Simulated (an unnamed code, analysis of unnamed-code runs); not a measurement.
# Does Sb_Cd go to the (011) surface of CdP2?, part 2 of 2

Question: does neutral Sb_Cd prefer the (011) surface of CdP2 or the inside, and by how much? The same defect is put at one site in each of several layers from the top towards the middle of one slab. Model: a cell of 48 host atoms with 1 Cd taken out and 1 Sb put in.

unnamed code; plane-wave PAW DFT, PBEsol; a slab with vacuum, neutral defects.

So far. Step 2 (The clean slab): On a dense mesh the slab's energy differs by 26 meV an atom, so the supercells take one more k-point along each vector. Step 3 (Does the supercell reconstruct?): Atoms end at most 1.67 Å from the small cell's positions: the larger cell lets the slab distort, and the defects are built on the new structure.

**4. The defect, layer by layer**

Level of this step: plane-wave PAW DFT, PBEsol, periodic cell with vacuum; relaxation of a neutral defect in a slab; PAW set soft_1 (unnamed code).

Each layer's defect is relaxed from random displacements. Layer 1 is shown in full.

Contents of layer1_M1.relax/input.yaml:

```yaml
crystal:
  lattice:
    - [10.395022, 0.0, 0.0]
    - [0.0, 11.327761, 0.0]
    - [0.0, 0.0, 22.0]
  atoms:
    - { symbol: Cd, position: [0.08892313, 0.86902976, 0.43575242] }
    - { symbol: Cd, position: [0.41540935, 0.05547695, 0.35261026] }
    - { symbol: Cd, position: [0.14333129, 0.33323145, 0.39858748] }
    - { symbol: Cd, position: [0.39675078, 0.63016029, 0.38116609] }
    - { symbol: Cd, position: [0.16327243, 0.09388952, 0.64638353] }
    - { symbol: Cd, position: [0.33822679, 0.29218262, 0.54560622] }
    - { symbol: Cd, position: [0.15068063, 0.51865848, 0.61656157] }
    - { symbol: Cd, position: [0.34217726, 0.83318449, 0.59961755] }
    - { symbol: P, position: [0.27380558, 0.02458757, 0.44804122] }
    - { symbol: P, position: [0.01730801, 0.88143407, 0.32347234] }
    - { symbol: P, position: [0.3527348, 0.38975201, 0.35140055] }
    - { symbol: P, position: [0.05122264, 0.5177304, 0.4514441] }
    - { symbol: P, position: [0.19421187, 0.66355239, 0.45520808] }
    - { symbol: P, position: [0.46358118, 0.25931951, 0.30794917] }
    - { symbol: P, position: [0.17304803, 0.17927124, 0.48127792] }
    - { symbol: P, position: [0.49829634, 0.83794541, 0.34624435] }
    - { symbol: P, position: [0.44217636, 0.25681274, 0.67973706] }
    - { symbol: P, position: [0.02694978, 0.12311115, 0.54926084] }
    - { symbol: P, position: [0.29129968, 0.6397067, 0.54196944] }
    - { symbol: P, position: [0.10702751, 0.75920067, 0.64928556] }
    - { symbol: P, position: [0.20961175, 0.89228944, 0.6949381] }
    - { symbol: P, position: [0.43784091, 0.49875805, 0.53543207] }
    - { symbol: P, position: [0.24707947, 0.31162205, 0.65707359] }
    - { symbol: P, position: [0.41942974, 0.97129413, 0.51646634] }
    - { symbol: Cd, position: [0.5946559, 0.85692035, 0.4567607] }
    - { symbol: Cd, position: [0.88502036, 0.05788423, 0.35204115] }
    - { symbol: Cd, position: [0.59497026, 0.31904375, 0.40359872] }
    - { symbol: Cd, position: [0.86167529, 0.58576685, 0.38707314] }
    - { symbol: Sb, position: [0.64291954, 0.08927773, 0.64708913] }
    - { symbol: Cd, position: [0.84434085, 0.28107351, 0.56219228] }
    - { symbol: Cd, position: [0.60662082, 0.56061933, 0.61632493] }
    - { symbol: Cd, position: [0.90077821, 0.81342645, 0.59645846] }
    - { symbol: P, position: [0.76818079, 0.02188165, 0.45454668] }
    - { symbol: P, position: [0.6930533, 0.88796704, 0.32034444] }
    - { symbol: P, position: [0.79374984, 0.38843127, 0.34580198] }
    - { symbol: P, position: [0.55071223, 0.52250307, 0.4538594] }
    - { symbol: P, position: [0.70390883, 0.65316067, 0.47032689] }
    - { symbol: P, position: [0.94078683, 0.27100811, 0.34294927] }
    - { symbol: P, position: [0.67590918, 0.18213613, 0.48741665] }
    - { symbol: P, position: [0.84892786, 0.77310179, 0.3274756] }
    - { symbol: P, position: [0.76936767, 0.26919431, 0.67464524] }
    - { symbol: P, position: [0.51536557, 0.13012418, 0.54831401] }
    - { symbol: P, position: [0.80685438, 0.61853814, 0.55511605] }
    - { symbol: P, position: [0.54906125, 0.76450936, 0.64989653] }
    - { symbol: P, position: [0.70036156, 0.87725448, 0.65472782] }
    - { symbol: P, position: [0.95827296, 0.48367073, 0.54020729] }
    - { symbol: P, position: [0.5972943, 0.37276473, 0.67386501] }
    - { symbol: P, position: [0.93005203, 0.96753849, 0.51403792] }
basis:
  ecutwfc: 420
  xc_grid: 2
hamiltonian:
  xc: pbesol
  pseudopotentials: { kind: paw, paw: { folder: soft_1 }, xc_functional: pbe }
kpoints:
  mp_grid: { grid: [2, 2, 1] }
magnetization:
  spin_polarized: true
  initial_magnetization: 1
  spin_locking: { lock_magnetization: hard }
scf:
  occupations: { method: fermi_dirac, width: 0.01 }
  max_iter: 100
output:
  forces: true
relax:
  f_tol: 0.03
  max_steps: 90
  random_displacement: { amplitude: 0.05, seed: 5286 }
```

On the command line:

```console
dft run input.yaml --threads 32 --pin off --max-ram 84787MiB --backend cuda --events-out ev --progress --plain --runs-dir out --max-vram 78GiB
```

The log of the run:

```text
[...]
Crystal: 48 atoms, lattice volume = 2590.551 Å³
Basis set: ecut = 420 eV, 50643 PW (Γ), exchange–correlation on 144×160×300 points (8 copies of the dense FFT grid, shifted against one another)
Bands: 286, of which v1, the nominal top of the filled ones, is band 238 counted from 1 (237 counted from 0)
[...]
k-points: 4
[...]
spin=Collinear: Resta preconditioning applied to the charge; magnetization (m = ρ↑ − ρ↓) channel mixes plain (no charge-response kernel on spin).
SCF iter   2: F=—  HF=-152844.933723 eV  |F-HF|=—  |Δ(HF+E_count)|=    6.79e0  Δρ=8.18e-3 (↑8.18e-3 ↓8.18e-3)  dr2=1.02e1  dr2_m=1.13e-2  M=1.000 μB ∫|m|=1.009 μB  β_m=0.46  ethr=3.10e-3  ⟨swp⟩=3.5  H [...]
[...]
SCF iter  16: F=-152841.902720 eV  HF=-152841.902721 eV  |F-HF|=1.32e-6  |Δ(HF+E_count)|=   5.49e-7  Δρ=1.90e-6 (↑1.90e-6 ↓1.55e-6)  dr2=1.56e-6  dr2_m=2.22e-8  M=1.000 μB ∫|m|=1.218 μB  ethr=1.93e-10 [...]
SCF 1 converged in 16 iterations: F = -152841.902720 eV  dr2 = 1.56e-6
[...]
relax step   1: F+E_penalty+E_count = -152841.90272009 eV  Δ(F+E_penalty+E_count) = +0.000e0 eV  max|allowed force component| = 1.420e0 eV/Å  Δτ_max = 0.0000 Å  (16 SCF iters, dr2 threshold 2.25e-5 eV [...]
[...]
SCF 7 converged in 8 iterations: F = -152843.485887 eV  dr2 = 9.56e-7
[...]
SCF 9 converged in 12 iterations: F = -152843.492215 eV  dr2 = 1.55e-9
[...]
SCF converged after 12 iterations
[...]
--- Relaxed structure (9 steps of the walk, 9 accepted, 0 SCFs on fresh bases) ---
[...]
```

Wall time 20 s (1 × NVIDIA GB200 with 32 threads of Arm Neoverse V2, shared host); peak memory 2 GiB.

Step by step:

```tsv
step	energy less that of the first step (eV)	largest force component (eV/Å)
1	0.0000	1.4204
2	-0.8560	0.7609
3	-1.2295	0.4525
4	-1.4479	0.3080
5	-1.5356	0.2197
6	-1.5564	0.2729
7	-1.5832	0.0586
8	-1.5874	0.0460
9	-1.5895	0.0208
```

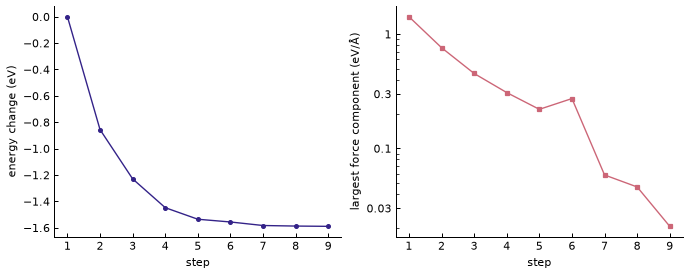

Energy and largest force along the relaxation.

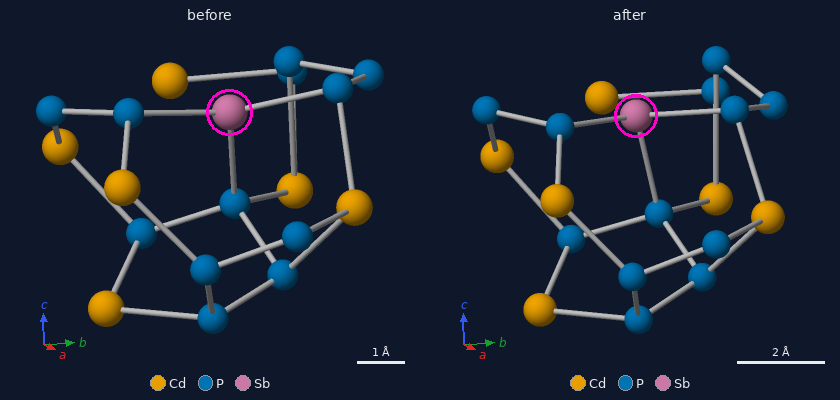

Before and after: the atoms that start within 5 Å of the centre. Sb29, which moves most, is ringed if it is among them.

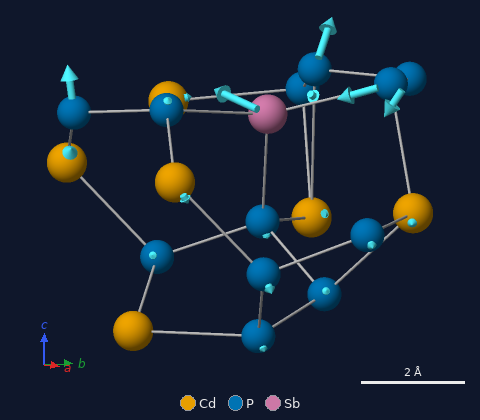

Displacements in the relaxation from the typed sites near the centre, exaggerated, the mean shift taken out; the longest in the cell stands for 0.73 Å.

The atoms that moved most (Å, from the sites as typed, ahead of the random displacement, the mean shift of all atoms taken out):

```tsv
atom	dx	dy	dz	length
Sb29	-0.667	-0.228	0.188	0.729
P17	-0.228	0.261	0.430	0.552
P41	-0.284	-0.366	-0.133	0.482
P44	0.012	-0.061	0.378	0.383
P47	-0.135	-0.156	-0.301	0.365
Cd8	0.173	-0.047	0.094	0.202
Cd7	-0.024	0.165	0.027	0.169
P23	-0.073	0.128	-0.070	0.163
```

Neighbours of Sb29 at the end:

```tsv
atom	distance (Å)
P45	2.554
P41	2.564
P42	2.601
P17	3.055
P47	3.285
P44	3.534
P24	3.640
Cd8	3.732
```

All relaxations:

```tsv
layer	depth (Å)	moment (μB)	outcome	structures computed	largest displacement from the input (Å)	time
1	1.05	1	converged	9	0.73	20 s
2	1.73	1	converged	19	0.83	33 s
3	3.29	1	converged	8	0.59	14 s
```

The relaxation ends 33 meV an atom lower than the displaced start, with a largest force component of 0.021 eV/Å.

**5. Energies and states**

Single points on the relaxed structures give the energies, all at one sampling, and show where the defect's states lie.

Contents of layer1_M1.point.pbesol/input.yaml:

```yaml
crystal:
  lattice:
    - [10.395022, 0.0, 0.0]
    - [0.0, 11.327761, 0.0]
    - [0.0, 0.0, 22.0]
  atoms:
    - { symbol: Cd, position: [0.09444819, 0.86787023, 0.43287221] }
    - { symbol: Cd, position: [0.42075362, 0.0540052, 0.35166304] }
[... 14 atom lines left out ...]
    - { symbol: P, position: [0.41995751, 0.27920378, 0.69917307] }
[... 11 atom lines left out ...]
    - { symbol: Sb, position: [0.57846218, 0.06855837, 0.65552286] }
[... 11 atom lines left out ...]
    - { symbol: P, position: [0.74172999, 0.23630001, 0.66845771] }
    - { symbol: P, position: [0.51464982, 0.1310732, 0.54582761] }
[... 2 atom lines left out ...]
    - { symbol: P, position: [0.7048972, 0.8752226, 0.65647293] }
[... 1 atom line left out ...]
    - { symbol: P, position: [0.58396753, 0.3583912, 0.66006895] }
    - { symbol: P, position: [0.93602222, 0.96799029, 0.5100037] }
basis:
  ecutwfc: 420
  xc_grid: 2
hamiltonian:
  xc: pbesol
  pseudopotentials: { kind: paw, paw: { folder: soft_1 }, xc_functional: pbe }
kpoints:
  mp_grid: { grid: [2, 2, 1] }
magnetization:
  spin_polarized: true
  initial_magnetization: 1
  spin_locking: { lock_magnetization: hard }
scf:
  occupations: { method: fermi_dirac, width: 0.01 }
  max_iter: 100
output:
  forces: true
  eigenvalues: true
  eigenstates: { localisation: true }
  populations: true
  write_density: true
  write_potential: true
  volumetric_format: npy
checkpoint:
  write: "../layer1_M1.point.pbesol.run"
  compress: false
  write_wavefunctions: false
  write_every: 100000
```

The log of the run:

```text
[...]
Crystal: 48 atoms, lattice volume = 2590.551 Å³
Basis set: ecut = 420 eV, 50643 PW (Γ), exchange–correlation on 144×160×300 points (8 copies of the dense FFT grid, shifted against one another)
Bands: 286, of which v1, the nominal top of the filled ones, is band 238 counted from 1 (237 counted from 0)
[...]
SCF iter   2: F=—  HF=-152846.520838 eV  |F-HF|=—  |Δ(HF+E_count)|=    6.72e0  Δρ=8.19e-3 (↑8.19e-3 ↓8.15e-3)  dr2=1.01e1  dr2_m=1.55e-2  M=1.000 μB ∫|m|=1.010 μB  β_m=0.48  ethr=3.10e-3  ⟨swp⟩=3.5  H [...]
[...]
SCF iter   4: F=—  HF=-152843.610272 eV  |F-HF|=—  |Δ(HF+E_count)|=   7.64e-2  Δρ=2.50e-3 (↑2.50e-3 ↓1.44e-3)  dr2=2.71e0  dr2_m=1.52e-2  M=1.000 μB ∫|m|=1.044 μB  β_m=0.42  ethr=3.99e-4  ⟨swp⟩=3.2  H [...]
SCF iter   5: F=—  HF=-152843.486561 eV  |F-HF|=—  |Δ(HF+E_count)|=   1.24e-1  Δρ=9.61e-4 (↑9.61e-4 ↓8.55e-4)  dr2=1.67e-1  dr2_m=2.58e-3  M=1.000 μB ∫|m|=1.070 μB  β_m=0.41  ethr=3.99e-4  ⟨swp⟩=2.5   [...]
[...]
SCF 1 converged in 19 iterations: F = -152843.492215 eV  dr2 = 5.58e-10
[...]
SCF converged after 19 iterations
[...]
--- Löwdin populations: 48 sites ---
[...]
spilling = 0.010904 (of n_electrons = 475.000000)
[...]
```

Elapsed: 5.6 s, on 1 × NVIDIA GB200 with 32 threads; peak memory 4.2 GiB; 69 s of CPU time.

States next to the filling edge at the first k-point, on the run's own zero (eigenstates.tsv). The participation number counts the atoms that a state is spread over, of 48; bands count from 0.

```tsv
spin	band	energy (eV)	occupation	participation	largest share on	share
down	231	-0.257	1.00	28.7	P9	0.09
down	232	-0.056	1.00	22.1	P23	0.11
down	233	0.086	1.00	15.8	P21	0.14
down	234	0.139	1.00	19.0	P14	0.13
down	235	0.233	1.00	14.3	P10	0.18
down	236	0.362	1.00	24.5	P17	0.09
down	237	0.809	0.00	11.9	P38	0.18
down	238	0.898	0.00	17.8	P11	0.11
down	239	1.048	0.00	14.7	P11	0.13
down	240	1.084	0.00	15.4	P20	0.12
down	241	1.171	0.00	11.1	P17	0.18
up	232	-0.071	1.00	23.0	P23	0.11
up	233	0.064	1.00	15.4	P21	0.14
up	234	0.124	1.00	18.9	P14	0.13
up	235	0.218	1.00	14.3	P10	0.17
up	236	0.326	1.00	22.9	P17	0.09
up	237	0.558	0.99	8.0	P44	0.26
up	238	0.827	0.00	10.2	P35	0.20
up	239	0.969	0.00	10.6	P11	0.20
up	240	1.029	0.00	11.7	P20	0.18
up	241	1.135	0.00	9.3	P17	0.23
up	242	1.418	0.00	8.7	P34	0.23
```

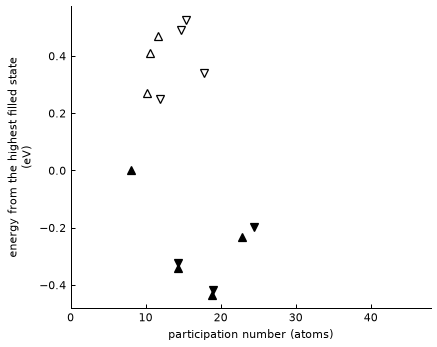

States next to the filling edge at the first k-point: energy against spread. Filled marks are occupied, open marks empty; triangles up and down are the spins.

Under PBEsol, periodic cell with vacuum at the first k-point of a 2×2×1 Γ-centred mesh, the highest filled state is spin up, spread over 8 of 48 atoms, and the lowest empty one, 0.25 eV above it, is spin down, spread over 12 of 48 atoms.

The largest moments in the atoms' spheres: P44 0.10, P45 0.10, P20 0.03, Cd8 0.02, P21 0.01, P42 0.01 μB.

Against the clean slab and Cd (hcp) and Sb (A7 rhombohedral):

```tsv
layer	depth (Å)	total moment (μB)	formation energy (eV)	against the deepest layer (eV)
1	1.05	1	0.13	-0.80
2	1.73	1	0.82	-0.11
3	3.29	1	0.93	0.00
```

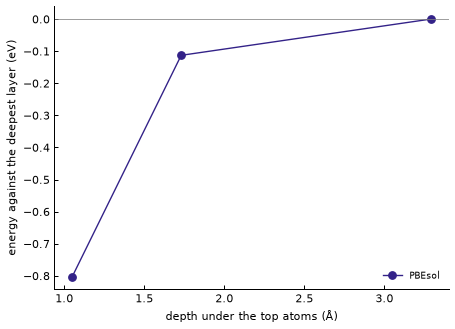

Lowest energy of the defect in each layer, against the deepest one.

**6. Results**

```
highest less deepest of the layers obtained (PBEsol) : -0.80 eV
layer of the lowest energy (PBEsol)                  : 1
```

What this shows: Under PBEsol Sb_Cd is 0.80 eV lower in layer 1 than in layer 3, 3.3 Å down, so it segregates to the surface. At 600 K the Boltzmann factor between the best layer and the deepest is about 10^7 a site, entropy of vibration left out. The two deepest layers differ by 0.11 eV, so it has not levelled off: the slab is too thin, or the sites are unlike. The clean slab's gap at this sampling is 0.21 eV; it is small, so surface states can take up the defect's carriers. Limits: neutral states alone; one site a layer, which need not be the same crystallographic site in every layer, at most four layers; one defect on one side of the slab, 10.4 Å from its images and with no dipole correction; the deepest layer of so thin a slab is not yet bulk, and the thickness was not varied; the in-plane lattice is the database's, not relaxed here; no adsorbates, no temperature.

[Logs are printed without paths, hosts, clocks, repeated set-up lines and the standing remarks that a program may print on its own settings, such as how far it seeks lower states.]

[Hosts, paths, dates, database ids (printed as entryN), source tags and the programs' standing remarks are cut or masked in the printed files.]

[Maps of the electrostatic potential energy from the unnamed code leave out the sawtooth potential of an applied field or a dipole correction, so their vacuum need not be flat.]
